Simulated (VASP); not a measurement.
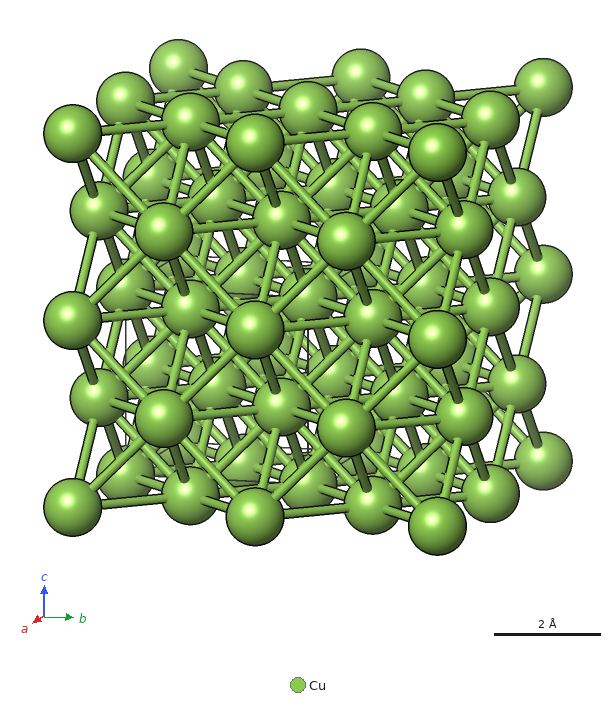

**Figure 1.** The input geometry (ball-and-stick view of the cell 4 times as large as that of the calculation, set on its symmetry axes, repeated 2 × 2 × 2, seen slightly off an axis). Near neighbours in the crystal (not all of them lie inside the picture): Cu has 12 Cu at 2.56 Å.

## Single-point calculation, with input and output: Cu

Cu (Fm-3m, 1 atom in the cell), computed with Kohn-Sham DFT of a periodic cell, PBE, VASP PAW PBE potentials, recommended, no spin polarisation (VASP 6.6.1).

The structure derives from an entry of the Crystallography Open Database. It belongs to a series of runs on one base structure; here: grid = ENCUT=650 k=19x19x19 ISMEAR=1 SIGMA=0.1 PREC=Accurate EDIFF=1e-07 LREAL=False ADDGRID=False LASPH=True.

INCAR
```
SYSTEM = Cu
  PREC = Accurate
  ENCUT = 650
  EDIFF = 1E-7
  ISMEAR = 1
  SIGMA = 0.1
  LREAL = .False.
  LASPH = .True.
  NELM = 100
  ALGO = Normal
  ISIF = 2
  LWAVE = .False.
  LCHARG = .False.
  GGA = PE
  NBANDS = 12
  ADDGRID = .False.
```

KPOINTS
```
regular mesh
0
Gamma
  19 19 19
  0 0 0
```

POSCAR
```
Cu
1.0
    0.0000000000      1.8075000000      1.8075000000
    1.8075000000      0.0000000000      1.8075000000
    1.8075000000      1.8075000000      0.0000000000
Cu
1
Direct
    0.0000000000      0.0000000000      0.0000000000
```

Run as:
```bash
cat potpaw_PBE.64/Cu/POTCAR > POTCAR
mpirun -np 1 vasp_std > vasp.out
```

OSZICAR
```
N       E                     dE             d eps       ncg     rms          rms(c)
DAV:   1     0.481875848112E+02    0.48188E+02   -0.61380E+03  5784   0.181E+03
DAV:   2    -0.302104012689E+01   -0.51209E+02   -0.47522E+02  5420   0.226E+02
DAV:   3    -0.461997411944E+01   -0.15989E+01   -0.15858E+01  6172   0.444E+01
DAV:   4    -0.463025781749E+01   -0.10284E-01   -0.10282E-01  6008   0.316E+00
DAV:   5    -0.463034948926E+01   -0.91672E-04   -0.91669E-04  6316   0.303E-01    0.768E+00
DAV:   6    -0.410262100090E+01    0.52773E+00   -0.14514E+01  6320   0.734E+01    0.393E+00
DAV:   7    -0.373701443168E+01    0.36561E+00   -0.22982E+00  6296   0.292E+01    0.607E-01
DAV:   8    -0.372538475712E+01    0.11630E-01   -0.46076E-03  6192   0.835E-01    0.270E-01
DAV:   9    -0.372410238943E+01    0.12824E-02   -0.79007E-03  6704   0.157E+00    0.296E-02
DAV:  10    -0.372410491844E+01   -0.25290E-05   -0.34477E-05  7740   0.966E-02    0.972E-03
DAV:  11    -0.372410328941E+01    0.16290E-05   -0.16814E-06  6552   0.242E-02    0.255E-04
DAV:  12    -0.372410342832E+01   -0.13891E-06   -0.15762E-08  3692   0.129E-03    0.117E-04
DAV:  13    -0.372410345521E+01   -0.26896E-07   -0.39821E-09  3212   0.660E-04
   1 F= -.37241035E+01 E0= -.37239639E+01  d E =-.418547E-03
```

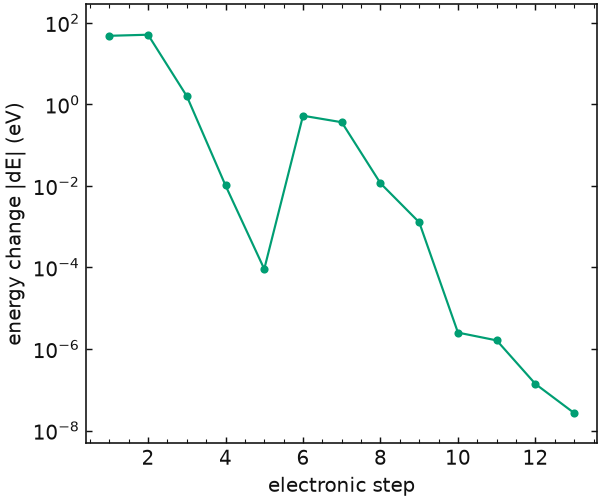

**Figure 2.** Convergence of the self-consistent field: energy change |dE| against the electronic step. It takes 13 electronic steps. The density is held fixed in the first few steps, and dE rises again when its update begins.

Parts of OUTCAR
```
SYSTEM = Cu
   PREC = Accurate
   ENCUT = 650
   EDIFF = 1E-7
   ISMEAR = 1
   LREAL = .False.
   LASPH = .True.
   NELM = 100
   ISIF = 2
   GGA = PE

 Found    220 irreducible k-points:

 Following reciprocal coordinates:
            Coordinates               Weight
  0.000000  0.000000  0.000000      1.000000
  0.052632  0.000000  0.000000      8.000000
  0.105263  0.000000  0.000000      8.000000
  0.157895  0.000000  0.000000      8.000000
  0.210526  0.000000  0.000000      8.000000
  0.263158  0.000000  0.000000      8.000000
   k-points           NKPTS =    220   k-points in BZ     NKDIM =    220   number of bands    NBANDS=     12
   number of dos      NEDOS =    301   number of ions     NIONS =      1
   total plane-waves  NPLWV =  13824
   dimension x,y,z NGX =    24 NGY =   24 NGZ =   24
   dimension x,y,z NGXF=    48 NGYF=   48 NGZF=   48
   ions per type =               1
   NGX,Y,Z   is equivalent  to a cutoff of  15.61, 15.61, 15.61 a.u.
   NGXF,Y,Z  is equivalent  to a cutoff of  31.22, 31.22, 31.22 a.u.
 SYSTEM =  Cu
   PREC   = accura    normal or accurate (medium, high low for compatibility)
   ISTART =      0    job   : 0-new  1-cont  2-samecut
   ICHARG =      2    charge: 1-file 2-atom 10-const
   ISPIN  =      1    spin polarized calculation?
   LNONCOLLINEAR =      F non collinear calculations
   LSORBIT =      F    spin-orbit coupling
   LASPH  =      T    aspherical Exc in radial PAW
   ENCUT  =  650.0 eV  47.77 Ry    6.91 a.u.   5.31  5.31  5.31*2*pi/ulx,y,z
   NELM   =    100;   NELMIN=  2; NELMDL= -5     # of ELM steps
   EDIFF  = 0.1E-06   stopping-criterion for ELM
   LREAL  =      F    real-space projection
   EDIFFG = 0.1E-05   stopping-criterion for IOM
   NSW    =      0    number of steps for IOM
   IBRION =     -1    ionic relax: 0-MD 1-quasi-New 2-CG
   NFREE  =      0    steps in history (QN), initial steepest desc. (CG)
   ISIF   =      2    stress and relaxation
   ISYM   =      2    0-nonsym 1-usesym 2-fastsym
   POTIM  = 0.5000    time-step for ionic-motion
   TEBEG  =    0.0;   TEEND  =   0.0 temperature during run
   PSTRESS=    0.0 pullay stress
   NELECT =      11.0000    total number of electrons
   NUPDOWN=      -1.0000    fix difference up-down
   EMIN   =  10.00;   EMAX   =-10.00  energy-range for DOS
   EFERMI =   0.00;   METHOD = LEGACY
   ISMEAR =     1;   SIGMA  =   0.10  broadening in eV -4-tet -1-fermi 0-gaus
   EFERMI_NEDOS =   21; number of points for ismear=-14 and -15
   IALGO  =     38    algorithm
   IMIX   =      4    mixing-type and parameters
     AMIX     =   0.40;   BMIX     =  1.00
     AMIX_MAG =   1.60;   BMIX_MAG =  1.00
  volume/ion in A,a.u.               =      11.81        79.70
  Fermi-wavevector in a.u.,A,eV,Ry     =   1.598763  3.021224 34.777078  2.556043
  Thomas-Fermi vector in A             =   2.696162
   LORBIT       =      0    0 simple, 1 ext, 2 COOP (PROOUT), +10 PAW based schemes
   GGA     = PE    functional components
   LHFCALC =     F    Hartree Fock is set to
   AEXX    =    0.0000 exact exchange contribution
   IVDW    =     0    specifies the selected vdW correction
   LEPSILON=     F    determine dielectric tensor
   LRPA    =     F    only Hartree local field effects (RPA)
 non-spin polarized calculation
 Methfessel and Paxton  Order N= 1 SIGMA  =   0.10
  energy-cutoff  :      650.00
  volume of cell :       11.81
 maximum number of plane-waves:       459
 NGX is ok and might be reduce to    24
   NGX = 11   NGY = 11   NGZ = 11

 number of electron      10.9999997 magnetization

 Free energy of the ion-electron system (eV)
  ---------------------------------------------------
  ext. energy  EPLUGINS =         0.00000000
  ---------------------------------------------------
  free energy    TOTEN  =        -3.72410346 eV

  energy without entropy =       -3.72368491  energy(sigma->0) =       -3.72396394

 E-fermi :   7.6506     XC(G=0): -12.7266     alpha+bet :-13.4240

 val. band max:        7.6369732089   @ k =  -0.3684   0.1579   0.0526
 cond. band min:       7.6601666143   @ k =  -0.3158   0.2105   0.0000
 fundamental gap:      0.0231934054
 Fermi energy:         7.6506420839

 k-point     1 :       0.0000    0.0000    0.0000
  band No.  band energies     occupation
      1      -1.7662      2.00000
      2       4.5512      2.00000
      3       4.5512      2.00000
      4       4.5512      2.00000
      5       5.3727      2.00000
      6       5.3727      2.00000
      7      30.1794      0.00000
      8      32.8233      0.00000
      9      32.8233      0.00000
     10      32.8233      0.00000
     11      35.3137      0.00000
     12      35.3137      0.00000

 k-point     2 :       0.0526    0.0000    0.0000
  band No.  band energies     occupation
      1      -1.6651      2.00000
      2       4.5297      2.00000
      3       4.5705      2.00000
      4       4.5705      2.00000
      5       5.3650      2.00000
      6       5.3650      2.00000
      7      29.6168      0.00000
      8      31.5249      0.00000
      9      32.4888      0.00000
     10      32.4888      0.00000
     11      35.7918      0.00000
     12      35.7918      0.00000

 k-point     3 :       0.1053    0.0000    0.0000
  band No.  band energies     occupation
      1      -1.3651      2.00000
      2       4.4706      2.00000
      3       4.6214      2.00000
      4       4.6214      2.00000
      5       5.3485      2.00000
      6       5.3485      2.00000
      7      27.4001      0.00000
      8      30.9008      0.00000
      9      31.8590      0.00000
     10      31.8590      0.00000
     11      36.8114      0.00000
     12      36.8115      0.00000

 k-point     4 :       0.1579    0.0000    0.0000
  band No.  band energies     occupation
      1      -0.8761      2.00000
      2       4.3904      2.00000
      3       4.6811      2.00000
      4       4.6811      2.00000
      5       5.3442      2.00000
      6       5.3442      2.00000
      7      24.6841      0.00000
      8      30.6553      0.00000
      9      31.2439      0.00000
     10      31.2439      0.00000
     11      37.1618      0.00000
     12      37.6817      0.00000

 k-point     5 :       0.2105    0.0000    0.0000
  band No.  band energies     occupation
      1      -0.2200      2.00000
      2       4.3187      2.00000
      3       4.7140      2.00000
      4       4.7140      2.00000
      5       5.3847      2.00000
      6       5.3847      2.00000
      7      21.9843      0.00000
      8      30.3498      0.00000
      9      30.7226      0.00000
     10      30.7226      0.00000
     11      37.0157      0.00000
     12      37.1425      0.00000

 k-point     6 :       0.2632    0.0000    0.0000
  band No.  band energies     occupation
      1       0.5573      2.00000
      2       4.3060      2.00000
      3       4.6989      2.00000
      4       4.6989      2.00000
      5       5.4855      2.00000
      6       5.4855      2.00000
      7      19.3954      0.00000
      8      29.9530      0.00000
      9      30.3122      0.00000
     10      30.3122      0.00000
     11      35.7666      0.00000
     12      35.7666      0.00000

 [... further k-points ...]

------------------------ aborting loop because EDIFF is reached ----------------------------------------

  FORCE on cell =-STRESS in cart. coord.  units (eV):
  Direction    XX          YY          ZZ          XY          YZ          ZX
  --------------------------------------------------------------------------------------
  -------------------------------------------------------------------------------------
  Total        0.1610647      0.1610647      0.1610647      0.0000000      0.0000000     -0.0000000
  in kB       21.8497223     21.8497223     21.8497223      0.0000000      0.0000000     -0.0000000
  external PRESSURE =      21.8497223 kB  Pullay stress =       0.0000000 kB

 VOLUME and BASIS-vectors are now :
 -----------------------------------------------------------------------------
  energy-cutoff  :      650.00
  volume of cell :       11.81
      direct lattice vectors                 reciprocal lattice vectors
     0.000000000  1.807500000  1.807500000    -0.276625173  0.276625173  0.276625173
     1.807500000  0.000000000  1.807500000     0.276625173 -0.276625173  0.276625173
     1.807500000  1.807500000  0.000000000     0.276625173  0.276625173 -0.276625173

 POSITION                                       TOTAL-FORCE (eV/Angst)
 -----------------------------------------------------------------------------------
      0.00000      0.00000      0.00000         0.000000      0.000000      0.000000
 -----------------------------------------------------------------------------------
    total drift:                               -0.000000      0.000000      0.000000

  FREE ENERGIE OF THE ION-ELECTRON SYSTEM (eV)
  ---------------------------------------------------
  free  energy   TOTEN  =        -3.7241034552 eV

  energy  without entropy=       -3.7236849084  energy(sigma->0) =       -3.72396394
```

CONTCAR
```
Cu
   1.00000000000000
     0.0000000000000000    1.8075000000000001    1.8075000000000001
     1.8075000000000001    0.0000000000000000    1.8075000000000001
     1.8075000000000001    1.8075000000000001    0.0000000000000000
  Cu
     1
Direct
     0.0000000000000000    0.0000000000000000    0.0000000000000000

  0.00000000E+00  0.00000000E+00  0.00000000E+00
```

Results in brief

```csv
quantity,value
outcome,converged
space group (tolerance 0.01 Å),Fm-3m (225)
electrons treated,11
free energy,−3.7241 eV
Fermi energy,7.651 eV
gap on the k-point mesh,none (metallic)
pressure,2.18 GPa
largest force (length of the vector),under 0.001 eV/Å
hardware,"1 thread of AMD EPYC (Zen 5), 176 GiB of memory available, shared host"
wall time,24 s
peak memory,0.14 GiB
```

Notes

Settings chosen away from the usual ones: grid = ENCUT=650 k=19x19x19 ISMEAR=1 SIGMA=0.1 PREC=Accurate EDIFF=1e-07 LREAL=False ADDGRID=False LASPH=True. The settings depart from the standard set-up of this series, which can bear on the numbers.
